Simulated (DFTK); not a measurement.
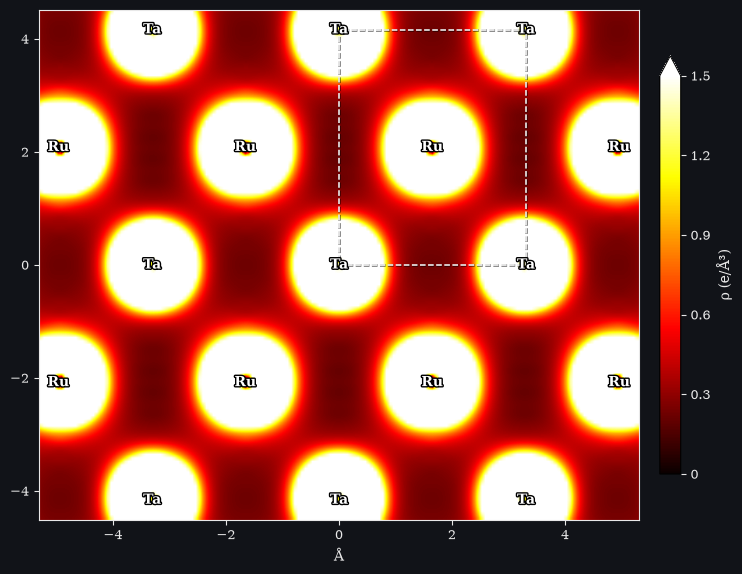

Figure. TaRu. Valence electron density on the (010) plane of the conventional cell.

Space group Cmmm; a structure from a database of computed crystals, not necessarily the ambient phase; computed pressure about −9 GPa in this cell.

All numbers below come from Kohn-Sham DFT of a periodic cell, PBEsol, dojo.nc.sr.PBEsol.v0_4_1.standard.upf (DFTK 0.8.2).

In a pseudopotential calculation such maps are meaningful between the atoms, not at the nuclei.

```yaml
crystal:
  lattice:
    - [3.30824, 0.00000, 0.00000]
    - [0.00000, 4.68323, 0.00000]
    - [0.00000, 0.00000, 4.16242]
  atoms:
    - { symbol: Ta, position: [0.00000, 0.50000, 0.50000] }
    - { symbol: Ta, position: [0.50000, 0.00000, 0.50000] }
    - { symbol: Ru, position: [0.00000, 0.00000, 0.00000] }
    - { symbol: Ru, position: [0.50000, 0.50000, 0.00000] }
```

Question: Describe what can be read from this map.

Answer:
- The plane passes through Ta and Ru nuclei.
- Ta–Ru (2.66 Å): ρ is about 0.42 e/Å³ halfway.
- Between the atoms the lowest density in this plane is 0.21 e/Å³.

Run time: the PBEsol single point behind this (2 atoms in its input) took 3.8 min (wall time) on one thread of AMD EPYC 9R45 (Zen 5). Launch command: `julia --threads=1 run.jl`. The host was shared with other jobs.
